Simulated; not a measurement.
**MnIr (P4/mmm): which electronic and magnetic state is lowest**

Which start takes MnIr (P4/mmm) lowest in energy?

Program: an electronic-structure code. Level of theory: DFT LDA, scalar-relativistic, plane waves, PAW. These are calculated values, not measurements.

1 further run of the same task is left out (set aside as unsound or not needed).

**1. Starting point**

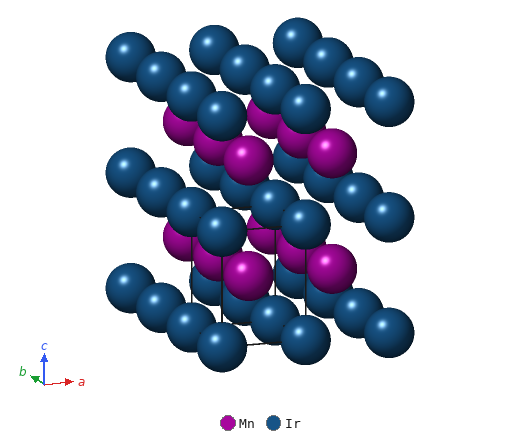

The starting structure, seen slightly off an axis (manganese purple, iridium blue). 2×3×2 cells are drawn. Atoms on the faces are drawn again on the opposite ones.

As a file:

```xyz
2
Lattice="2.7259 0.0000 0.0000 0.0000 2.7259 0.0000 0.0000 0.0000 3.6430" Properties=species:S:1:pos:R:3 pbc="T T T"
Mn    1.3629    1.3629    1.8215
Ir    0.0000    0.0000    0.0000
```

The cell is the deposited one, not relaxed. An earlier run on this cell at LDA gave -28.18 GPa at 13.535 Å³/atom (12×12×10 mesh), a metal on this mesh, moments in the atoms' spheres Mn 1.41; Ir -0.10 μB. The cell is stretched at this level.

**2. No spin polarisation**

input.yaml

```yaml
crystal:
  lattice:
    - [2.7258980836, 0.0, 0.0]
    - [0.0, 2.7258980836, 0.0]
    - [0.0, 0.0, 3.6430019273]
  atoms:
    - { symbol: Mn, position: [0.5, 0.5, 0.5] }
    - { symbol: Ir, position: [0.0, 0.0, 0.0] }
basis:
  ecutwfc: 420
  ecutrho_ratio: 4
kpoints:
  mp_grid: { grid: [12, 12, 10] }
hamiltonian:
  xc: lda
scf:
  occupations: { method: gaussian, width: 0.05 }
output:
  forces: true
  stress: true
  eigenvalues: true
```

Run with:

```
> dft run input.yaml --threads 4 --pin off --max-ram 9216MiB --backend cpu --events-out ev --progress --plain --runs-dir out
```

What it wrote (excerpt; [...] marks lines left out):

```text
Warning: RAYON_NUM_THREADS=4 ignored (pool sized by the plan → 4); use --threads N
[...]
Pseudopotentials: kind: paw
Pseudopotential: Mn, paw, valence charge 15, recommended cutoff 420 eV (normal), Mn.paw
Pseudopotential: Ir, paw, valence charge 17, recommended cutoff 420 eV (normal), Ir.paw
Functional definition: SPW92
[...]
Crystal: 2 atoms, lattice volume = 27.069 Å³
Basis set: ecut = 420 eV, 537 PW (Γ)
Bands: 20, of which v1, the nominal top of the filled ones, is band 16 counted from 1 (15 counted from 0)
Symmetry: 16 space group operations
Space group: P4/mmm (ITA 123), of the structure as read, at distance tolerance 3.0e-5 Å
k-points: 168 of 1440
[...]
SCF iter   1: F=—  HF=-15504.615675 eV  |F-HF|=—  |Δ(HF+E_count)|=         —  Δρ=1.31e-2  dr2=2.42e-2  ethr=1.77e-3  ⟨swp⟩=4.0  Hψ=12637  notcnv=0
[...]
SCF iter   6: F=-15504.613304 eV  HF=-15504.613304 eV  |F-HF|=1.02e-8  |Δ(HF+E_count)|=   9.15e-9  Δρ=1.44e-5  dr2=2.29e-8  ethr=3.13e-10  ⟨swp⟩=6.0  Hψ=15567  notcnv=0
[...]
SCF converged after 6 iterations
Free energy (F): -15504.613304 eV
[...]
E sigma→0 (E₀):  -15504.611490 eV
Entropy (-TS):   -0.003627 eV (-1.814 meV/atom)
Fermi energy:    20.749420 eV
[...]
--- Forces (eV/Å), atoms counted from 1 ---
  atom   1  Mn     0.00000000     0.00000000     0.00000000
  atom   2  Ir    -0.00000000     0.00000000     0.00000000
[...]
--- Stress (GPa, compression-positive) ---
      -35.672578       0.000000       0.000000
        0.000000     -35.672578       0.000000
        0.000000       0.000000     -27.049580
  P = ⅓ Tr σ = -32.7982 GPa (-327.982 kbar)
--- Band table (eV; the first three rows and the last of 168) ---
  k-point 0: bands = ["-71.8029", "-57.8359", "-28.5886", "-28.4026", "-28.4026", "-26.9445", "-26.8318", "-26.8318", "11.3750", "14.8603", "14.9407", "18.4066", "18.4066", "19.4479", "20.2459", "20.9341", "21.9465", "22.3328", "22.3328", "23.9659"]
[...]
```

Run time: 1.3 s. Hardware: 4 threads of Arm Neoverse V1, shared host; peak memory 0.38 GiB.

Result: volume 13.535 Å³/atom, pressure -32.80 GPa, a metal on this mesh.

**3. Antiferromagnetic, doubled cell, propagation vector (0, 0, 1/2)**

input.yaml

```yaml
crystal:
  lattice:
    - [2.7258980836, 0.0, 0.0]
    - [0.0, 2.7258980836, 0.0]
    - [0.0, 0.0, 7.2860038546]
  atoms:
    - { symbol: Mn, position: [0.5, 0.5, 0.25], spin: 3.5 }
    - { symbol: Ir, position: [0.0, 0.0, 0.0] }
    - { symbol: Mn, position: [0.5, 0.5, 0.75], spin: -3.5 }
    - { symbol: Ir, position: [0.0, 0.0, 0.5] }
basis:
  ecutwfc: 420
  ecutrho_ratio: 4
kpoints:
  mp_grid: { grid: [12, 12, 5] }
hamiltonian:
  xc: lda
scf:
  occupations: { method: gaussian, width: 0.05 }
output:
  forces: true
  stress: true
  eigenvalues: true
  populations: true
  write_density: true
  write_potential: true
  elf: true
  volumetric_format: npy
magnetization:
  spin_polarized: true
```

Run with:

```
> dft run input.yaml --threads 4 --pin off --max-ram 9216MiB --backend cpu --events-out ev --progress --plain --runs-dir out
```

What it wrote (excerpt; [...] marks lines left out):

```text
Warning: RAYON_NUM_THREADS=4 ignored (pool sized by the plan → 4); use --threads N
[...]
[... 4 set-up lines as earlier in the session ...]
[...]
Crystal: 4 atoms, lattice volume = 54.139 Å³
Basis set: ecut = 420 eV, 1077 PW (Γ)
Bands: 43, of which v1, the nominal top of the filled ones, is band 32 counted from 1 (31 counted from 0)
[... 1 set-up line as earlier in the session ...]
Space group: P4/mmm (ITA 123), of the structure as read, at distance tolerance 3.8e-5 Å
Magnetic group: BNS 123.348 (UNI 1008), of the structure as read, at distance tolerance 3.8e-5 Å
k-points: 84 of 720
[...]
Starting moments: Σ|m| = 7 μB on 2 of 4 sites
Starting magnetic order: antiferromagnet; a translation exchanges its spin sublattices: spin-degenerate at every k-point
[...]
WARN: an SCF from ferromagnetic starting moments (-3.50, 0.00, -3.50, 0.00 Bohr magnetons, atom by atom) was not made, by what the run has read of turns of its moments that order reads lower: the deck asks for what bars it, or types moments that do (magnetization.spin_polarized, in the [...]
Per-site moments (μB) at R_I (Å): [(1.7805682134767877, 1.0939517064347162), (5.346557345891706e-16, 1.0939517064347162), (-1.7805682134767877, 1.0939517064347162), (-5.48169315270281e-16, 1.0939517064347162)]
Free energy (F): -31009.335977 eV
[...]
E sigma→0 (E₀):  -31009.332248 eV
Entropy (-TS):   -0.007458 eV (-1.865 meV/atom)
Fermi energy:    20.792129 eV
[...]
--- Forces (eV/Å), atoms counted from 1 ---
  atom   1  Mn     0.00000000     0.00000000     0.00000000
  atom   2  Ir    -0.00000000     0.00000000    -0.00000000
  atom   3  Mn     0.00000000     0.00000000     0.00000000
  atom   4  Ir    -0.00000000     0.00000000     0.00000000
[...]
--- Stress (GPa, compression-positive) ---
      -28.375030       0.000000       0.000000
        0.000000     -28.375030       0.000000
        0.000000       0.000000     -20.139128
  P = ⅓ Tr σ = -25.6297 GPa (-256.297 kbar)
--- Band table (eV; the first three rows and the last of 168) ---
[...]
--- Löwdin populations: 4 sites ---
  site symbol       q [e]    m [muB]
     0     Mn     14.7467     1.8837
     1     Ir     16.8730    -0.0000
     2     Mn     14.7467    -1.8837
     3     Ir     16.8730    -0.0000
  spilling = 0.011882 (of n_electrons = 64.000000)
```

Caution: the run may have ended on a state that is not the lowest.

It took 8 s on 4 threads of Arm Neoverse V1, shared host; peak memory 0.59 GiB.

Read off: volume 13.535 Å³/atom, pressure -25.63 GPa, no gap, moments in the atoms' spheres Mn 1.78, -1.78 μB.

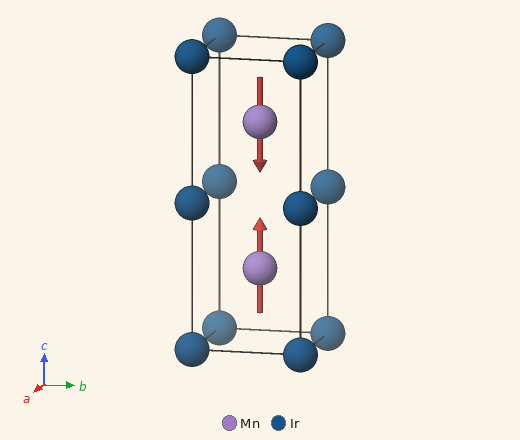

Spin moments on the atoms; the longest arrow is 1.78 μB, and the direction is arbitrary without spin–orbit coupling.

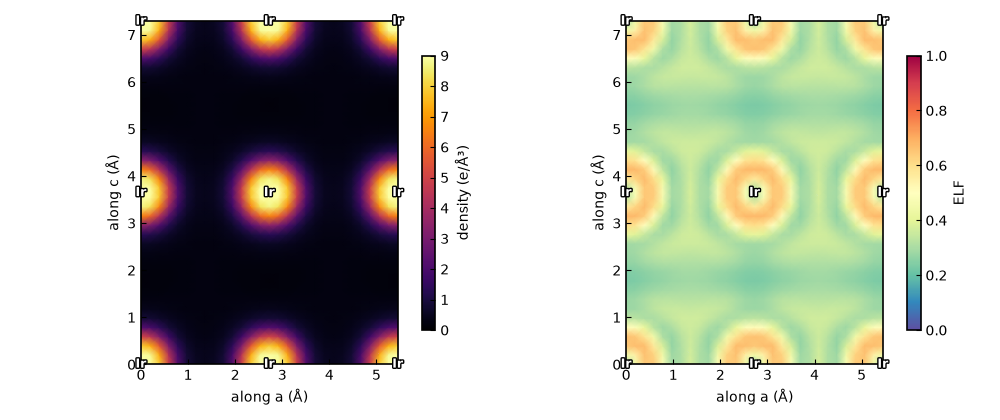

Density (left) and ELF (right) in a lattice plane of the grid's cell (edges 2.73 and 7.29 Å, at 0.000 of the third edge), which holds Ir. Only atoms in the plane are labelled. Both are smooth fields of the valence electrons: close to the nuclei they are not physical.

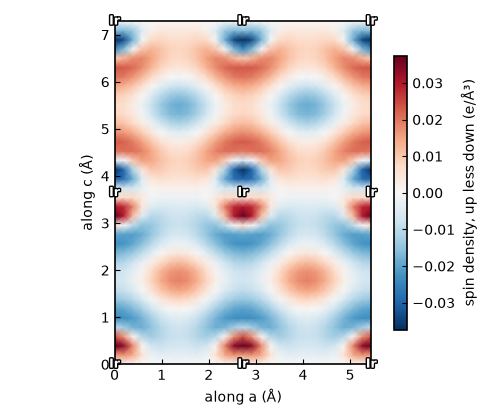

Spin density in a lattice plane of the grid's cell (edges 2.73 and 7.29 Å, at 0.000 of the third edge), which holds Ir.

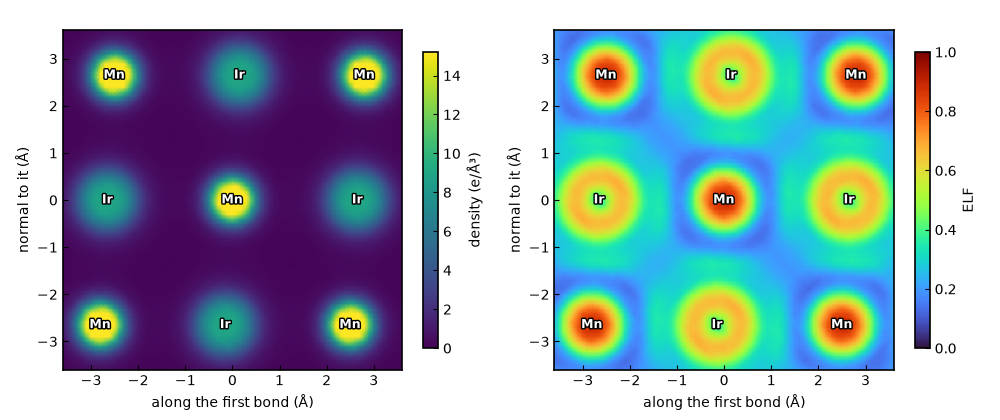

Density and ELF in the plane through atom 1 (Mn) and two of its nearest Ir neighbours; the density scale stops at 15.21 e/Å³.

**4. Antiferromagnetic, doubled cell, propagation vector (0, 1/2, 0)**

input.yaml

```yaml
crystal:
  lattice:
    - [2.7258980836, 0.0, 0.0]
    - [0.0, 5.4517961672, 0.0]
    - [0.0, 0.0, 3.6430019273]
  atoms:
    - { symbol: Mn, position: [0.5, 0.25, 0.5], spin: 3.5 }
    - { symbol: Ir, position: [0.0, 0.0, 0.0] }
    - { symbol: Mn, position: [0.5, 0.75, 0.5], spin: -3.5 }
    - { symbol: Ir, position: [0.0, 0.5, 0.0] }
basis:
  ecutwfc: 420
  ecutrho_ratio: 4
kpoints:
  mp_grid: { grid: [12, 6, 10] }
hamiltonian:
  xc: lda
scf:
  occupations: { method: gaussian, width: 0.05 }
output:
  forces: true
  stress: true
  eigenvalues: true
  populations: true
magnetization:
  spin_polarized: true
```

Run with:

```
> dft run input.yaml --threads 4 --pin off --max-ram 9216MiB --backend cpu --events-out ev --progress --plain --runs-dir out
```

What it wrote:

```text
Warning: RAYON_NUM_THREADS=4 ignored (pool sized by the plan → 4); use --threads N
Engine: dft, aarch64-unknown-linux-gnu
[... 4 set-up lines as earlier in the session ...]
  exchange = slater_x
  correlation = pw_c
Crystal: 4 atoms, lattice volume = 54.139 Å³
Basis set: ecut = 420 eV, 1059 PW (Γ)
Bands: 43, of which v1, the nominal top of the filled ones, is band 32 counted from 1 (31 counted from 0)
Symmetry: 8 space group operations
Space group: Pmmm (ITA 47), of the structure as read, at distance tolerance 3.8e-5 Å
Magnetic group: BNS 47.254 (UNI 352), of the structure as read, at distance tolerance 3.8e-5 Å
k-points: 168 of 720
Non-local potential: Mn, projectors of the file, l = 0: 3, l = 1: 2, l = 2: 3, l = 3: 1
Non-local potential: Ir, projectors of the file, l = 0: 3, l = 1: 2, l = 2: 2, l = 3: 1
PAW form: soft (Blöchl's): semilocal exchange-correlation on the pseudo side does not see the compensation charge
PAW frozen core: Mn, regenerated for the run's functional, and the local potential with it (the file was generated under x = pbe(κ = 0.804, μ = 0.2195149727645171), c = pbe(β = 0.06672455060314922))
PAW frozen core: Ir, regenerated for the run's functional, and the local potential with it (the file was generated under x = pbe(κ = 0.804, μ = 0.2195149727645171), c = pbe(β = 0.06672455060314922))
PAW one-centre angular grid: Mn, 590 points (default); XC on 64 Gauss nodes
PAW one-centre angular grid: Ir, 590 points (default); XC on 64 Gauss nodes
Initial density: superposition of atomic densities (chi_scale 0.1, normalization cell)
Starting moments: Σ|m| = 7 μB on 2 of 4 sites
Starting magnetic order: antiferromagnet; a translation exchanges its spin sublattices: spin-degenerate at every k-point
Initial wavefunctions: pseudopotential atomic-orbital guess
Functional: x = slater, c = lda
SCF iter   1: F=—  HF=-31011.876424 eV  |F-HF|=—  |Δ(HF+E_count)|=         —  Δρ=1.25e-1 (↑1.25e-1 ↓1.25e-1)  dr2=4.98e0  dr2_m=6.36e0  M=0.000 μB ∫|m|=3.535 μB  β_m=0.30  ethr=3.10e-3  ⟨swp⟩=4.6  Hψ=22871  notcnv=0  defer=75
Mixer restart at iter 1: flushing history
preconditioner: auto → Kerker (q_TF=auto, 2.805 Å⁻¹)  [metal: Δε(μ)=0.002 eV  Ē_g=7.450 eV  σ=0.050 eV  W_gap=0.02  n_scr=16 (ndim 8)  ℏωp=28.5 eV  f_vac=0.000  D(μ)=5.39/eV (n_scr^D=68)]
spin=Collinear: Kerker preconditioning applied to the charge; magnetization (m = ρ↑ − ρ↓) channel mixes plain (no charge-response kernel on spin).
SCF iter   2: F=—  HF=-31008.750999 eV  |F-HF|=—  |Δ(HF+E_count)|=    3.13e0  Δρ=4.18e-2 (↑4.18e-2 ↓4.18e-2)  dr2=6.42e-1  dr2_m=7.01e-1  M=0.000 μB ∫|m|=4.646 μB  β_m=0.36  ethr=3.10e-3  ⟨swp⟩=2.8  Hψ=12059  notcnv=0  defer=592
SCF iter   3: F=—  HF=-31008.874152 eV  |F-HF|=—  |Δ(HF+E_count)|=   1.23e-1  Δρ=1.58e-2 (↑1.58e-2 ↓1.58e-2)  dr2=3.22e-1  dr2_m=5.67e-2  M=0.000 μB ∫|m|=4.963 μB  β_m=0.63  ethr=1.00e-3  ⟨swp⟩=2.5  Hψ=9952  notcnv=0  defer=592
SCF iter   4: F=—  HF=-31009.452084 eV  |F-HF|=—  |Δ(HF+E_count)|=   5.78e-1  Δρ=6.89e-3 (↑6.89e-3 ↓6.89e-3)  dr2=1.04e-1  dr2_m=8.79e-3  M=0.000 μB ∫|m|=4.858 μB  β_m=0.82  ethr=5.03e-4  ⟨swp⟩=3.0  Hψ=12168  notcnv=0  defer=592
SCF iter   5: F=—  HF=-31009.440910 eV  |F-HF|=—  |Δ(HF+E_count)|=   1.12e-2  Δρ=9.52e-3 (↑9.52e-3 ↓9.52e-3)  dr2=7.11e-2  dr2_m=2.20e-2  M=0.000 μB ∫|m|=4.598 μB  β_m=0.91  ethr=1.63e-4  ⟨swp⟩=2.6  Hψ=12172  notcnv=0  defer=591
SCF iter   6: F=—  HF=-31009.455221 eV  |F-HF|=—  |Δ(HF+E_count)|=   1.43e-2  Δρ=3.76e-3 (↑3.76e-3 ↓3.76e-3)  dr2=9.57e-3  dr2_m=4.02e-3  M=0.000 μB ∫|m|=4.692 μB  β_m=0.95  ethr=1.11e-4  ⟨swp⟩=2.1  Hψ=9711  notcnv=0  defer=592
SCF iter   7: F=—  HF=-31009.458439 eV  |F-HF|=—  |Δ(HF+E_count)|=   3.22e-3  Δρ=8.85e-4 (↑8.85e-4 ↓8.85e-4)  dr2=2.95e-4  dr2_m=2.88e-4  M=0.000 μB ∫|m|=4.735 μB  β_m=0.97  ethr=1.50e-5  ⟨swp⟩=2.2  Hψ=10544  notcnv=0  defer=592
SCF iter   8: F=—  HF=-31009.458515 eV  |F-HF|=—  |Δ(HF+E_count)|=   7.58e-5  Δρ=2.53e-4 (↑2.53e-4 ↓2.53e-4)  dr2=3.04e-5  dr2_m=2.53e-5  M=0.000 μB ∫|m|=4.740 μB  β_m=0.95  ethr=4.61e-7  ⟨swp⟩=2.0  Hψ=10753  notcnv=0  defer=592
SCF iter   9: F=—  HF=-31009.458519 eV  |F-HF|=—  |Δ(HF+E_count)|=   3.41e-6  Δρ=1.15e-4 (↑1.15e-4 ↓1.15e-4)  dr2=5.50e-6  dr2_m=5.34e-6  M=0.000 μB ∫|m|=4.741 μB  β_m=0.97  ethr=4.76e-8  ⟨swp⟩=2.0  Hψ=8094  notcnv=0  defer=592
SCF iter  10: F=—  HF=-31009.458517 eV  |F-HF|=—  |Δ(HF+E_count)|=   1.26e-6  Δρ=2.71e-5 (↑2.71e-5 ↓2.71e-5)  dr2=1.90e-6  dr2_m=2.48e-9  M=0.000 μB ∫|m|=4.742 μB  β_m=0.89  ethr=8.59e-9  ⟨swp⟩=2.0  Hψ=9810  notcnv=0  defer=592
SCF iter  11: F=—  HF=-31009.458517 eV  |F-HF|=—  |Δ(HF+E_count)|=   5.64e-8  Δρ=7.99e-6 (↑7.99e-6 ↓7.99e-6)  dr2=6.86e-8  dr2_m=1.46e-8  M=0.000 μB ∫|m|=4.741 μB  β_m=0.91  ethr=2.97e-9  ⟨swp⟩=2.0  Hψ=8671  notcnv=0  defer=592
SCF iter  12: F=-31009.458517 eV  HF=-31009.458517 eV  |F-HF|=6.21e-8  |Δ(HF+E_count)|=   6.48e-9  Δρ=4.89e-6 (↑4.89e-6 ↓4.89e-6)  dr2=6.55e-8  dr2_m=2.68e-10  M=0.000 μB ∫|m|=4.741 μB  ethr=1.07e-10  ⟨swp⟩=7.4  Hψ=26581  notcnv=0
SCF 1 converged in 12 iterations: F = -31009.458517 eV  dr2 = 6.55e-8
SCF converged after 12 iterations
Magnetization: 0.0000 μB (32.0000 up, 32.0000 down)
Absolute magnetization: 4.7492 μB (∫|ρ↑−ρ↓|, with the PAW one-centre terms)
Spin contamination: 2.0959 ħ² per cell (⟨S²⟩ above its minimum at these occupations)
Per-site moments (μB) at R_I (Å): [(2.2201452068558236, 1.0939517064347162), (7.148720841679833e-17, 1.0939517064347162), (-2.2201452068558236, 1.0939517064347162), (-7.850006225308977e-17, 1.0939517064347162)]
Free energy (F): -31009.458517 eV
Harris-Foulkes:  -31009.458517 eV  (|F-HF|=6.21e-8)
Internal energy: -31009.451156 eV  (E = F + TS)
E sigma→0 (E₀):  -31009.454837 eV
Entropy (-TS):   -0.007361 eV (-1.840 meV/atom)
Fermi energy:    20.782172 eV
--- Per-component energies (eV) ---
  E_band       = -611.365959
  E_kinetic    = 1851.949212
  E_local      = -5671.450861  (includes V_loc(G=0)·N_el)
  E_nonlocal   = 649.339280
  E_hartree    = 2259.202779
  E_xc         = -758.549990
  E_vxc        = -890.227182  (∫ρ·V_xc dr)
  E_paw        = -20388.578518  (= ΣΔE_a)
  E_vpaw       = -1069.391077  (= ΣTr[D̂ρ^β])
  E_aug_tail   = 0.000054  (compensation charges beyond the density's cutoff)
  E_ewald      = -8952.954223
  E_core_change = 1.591110  (= ΣΔE_core)
  E_smearing   = -0.007361  (= −TS)
  E_closure    = -0.000000  (closes the sum)
  Σ components = -31009.458517   (vs F -31009.458517, Δ=0.00e0)
--- Forces (eV/Å), atoms counted from 1 ---
  atom   1  Mn     0.00000000     0.00000000     0.00000000
  atom   2  Ir     0.00000000    -0.00000000     0.00000000
  atom   3  Mn    -0.00000000     0.00000000     0.00000000
  atom   4  Ir     0.00000000     0.00000000     0.00000000
  max |Σ_I F_I| component: 7.89e-31 eV/Å
--- Stress (GPa, compression-positive) ---
      -22.470276       0.000000       0.000000
        0.000000     -22.119003       0.000000
        0.000000       0.000000     -21.441088
  P = ⅓ Tr σ = -22.0101 GPa (-220.101 kbar)
--- Band table (eV; the first three rows and the last of 336) ---
  k-point 0 ↑: bands = ["-71.5569", "-71.5360", "-58.8673", "-56.5025", "-28.5670", "-28.4068", "-28.2613", "-28.2007", "-28.1981", "-28.1420", "-27.9543", "-27.9166", "-27.7887", "-25.7088", "-25.6583", "-25.5214", "11.3990", "14.9013", "14.9341", "15.0435", "16.6934", "16.8667", "17.1507", "18.1615", "18.4004", "18.6426", "18.9367", "19.1758", "19.5590", "19.6181", "20.1853", "20.6161", "20.8347", "21.2068", "22.4172", "22.5696", "22.7791", "23.2742", "23.9830", "24.1340", "32.4033", "32.7426", "32.7507"]
  k-point 1 ↑: bands = ["-71.5569", "-71.5360", "-58.8672", "-56.5025", "-28.5741", "-28.3975", "-28.2769", "-28.1960", "-28.1935", "-28.1419", "-27.9475", "-27.9201", "-27.7905", "-25.7098", "-25.6573", "-25.5217", "11.5322", "14.9144", "14.9686", "15.0852", "16.1591", "16.9625", "17.7479", "18.2437", "18.4166", "18.6590", "18.8462", "19.2457", "19.3359", "19.5863", "20.2723", "20.7440", "20.9926", "21.1490", "22.4079", "22.4153", "22.6549", "23.2107", "23.4408", "24.0774", "31.4944", "32.0577", "33.0620"]
  k-point 2 ↑: bands = ["-71.5568", "-71.5359", "-58.8672", "-56.5025", "-28.5908", "-28.3744", "-28.3087", "-28.1905", "-28.1820", "-28.1417", "-27.9316", "-27.9303", "-27.7953", "-25.7123", "-25.6547", "-25.5225", "11.9128", "14.8522", "15.1511", "15.1965", "15.5690", "17.2596", "18.3490", "18.4659", "18.4749", "18.6953", "18.8062", "18.9530", "19.4390", "19.5630", "20.4141", "20.9432", "20.9836", "21.2535", "21.9887", "22.1397", "22.4009", "22.4478", "23.1044", "23.8696", "29.6785", "31.1584", "33.9371"]
  k-point 167 ↓: bands = ["-71.5255", "-71.5255", "-58.8512", "-56.4851", "-28.6071", "-28.5668", "-28.3379", "-28.3286", "-28.3281", "-28.2665", "-27.9694", "-27.9470", "-27.8779", "-25.7007", "-25.6800", "-25.6479", "15.4284", "15.5672", "16.3093", "16.3182", "16.3553", "16.9478", "17.3182", "17.4885", "18.2408", "18.6690", "19.1646", "19.2522", "19.3126", "19.3201", "19.8970", "20.7546", "21.4010", "21.6348", "22.2740", "22.8173", "25.5017", "25.5489", "25.9681", "25.9914", "26.9313", "27.4282", "28.9789"]
--- Löwdin populations: 4 sites ---
  site symbol       q [e]    m [muB]
     0     Mn     14.7131     2.3469
     1     Ir     16.9005     0.0000
     2     Mn     14.7131    -2.3469
     3     Ir     16.9005     0.0000
  spilling = 0.012075 (of n_electrons = 64.000000)
```

It took 15 s on 4 threads of Arm Neoverse V1, shared host; peak memory 0.79 GiB.

In short: volume 13.535 Å³/atom, pressure -22.01 GPa, a metal on this mesh, moments in the atoms' spheres Mn 2.22, -2.22 μB.

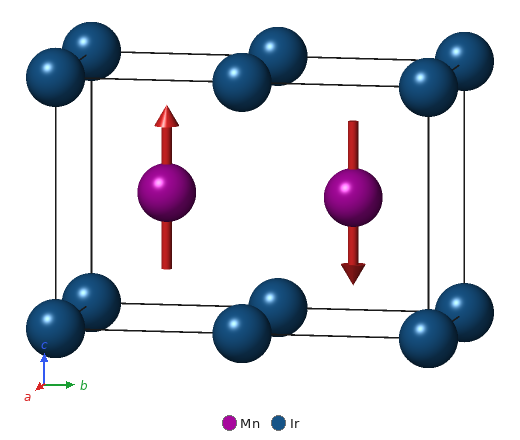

Spin moments on the atoms; the longest arrow is 2.22 μB, and the direction is arbitrary without spin–orbit coupling.

[end of part 1 of 2]
